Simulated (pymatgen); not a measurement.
# Na₃InCl₆ in two crystal structures

Na₃InCl₆ is shown here in two structures: trigonal P3̄1c with a = 6.892 Å and c = 12.395 Å, and cubic Fm3̄m with a = 10.429 Å; both cells were computed by DFT. Both X-ray powder patterns were calculated from the crystal structure from 0° to 25° for X-rays of 0.8266 Å (kinematic theory, neutral, spherical atoms, the atoms at rest). Lines under 0.5 % of the strongest are left out.

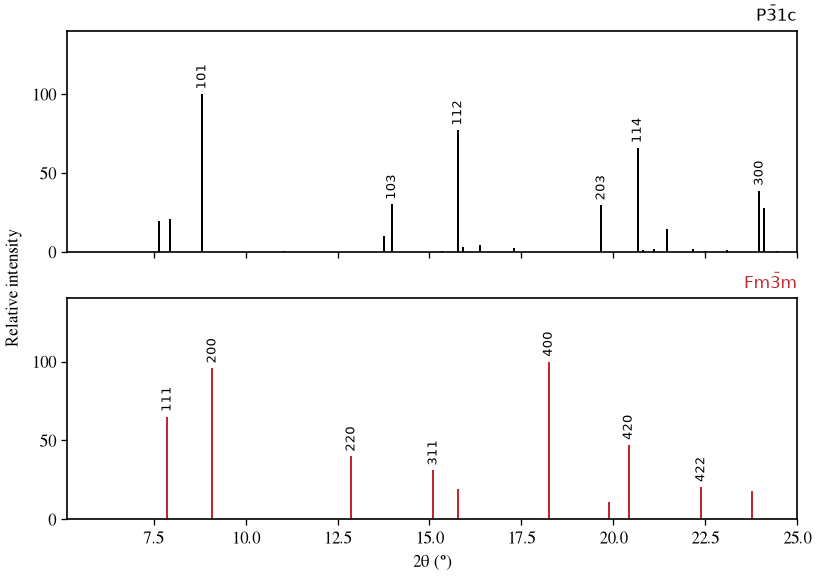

A line at 13.98° (30 %) points to P3̄1c: Fm3̄m has none within 0.6° of it. A line at 18.24° (100 %) points to Fm3̄m: P3̄1c has none within 0.6° of it. The P3̄1c form takes 25.5 Å³ an atom, the Fm3̄m form 28.4 Å³. The simulation doesn't tell which of the two is stable.

Measured cost of the runs behind these results (pymatgen, X-ray powder pattern, Na3InCl6): 2 runs, 1.5 s each, on 1 thread of Arm Neoverse V1, shared host.
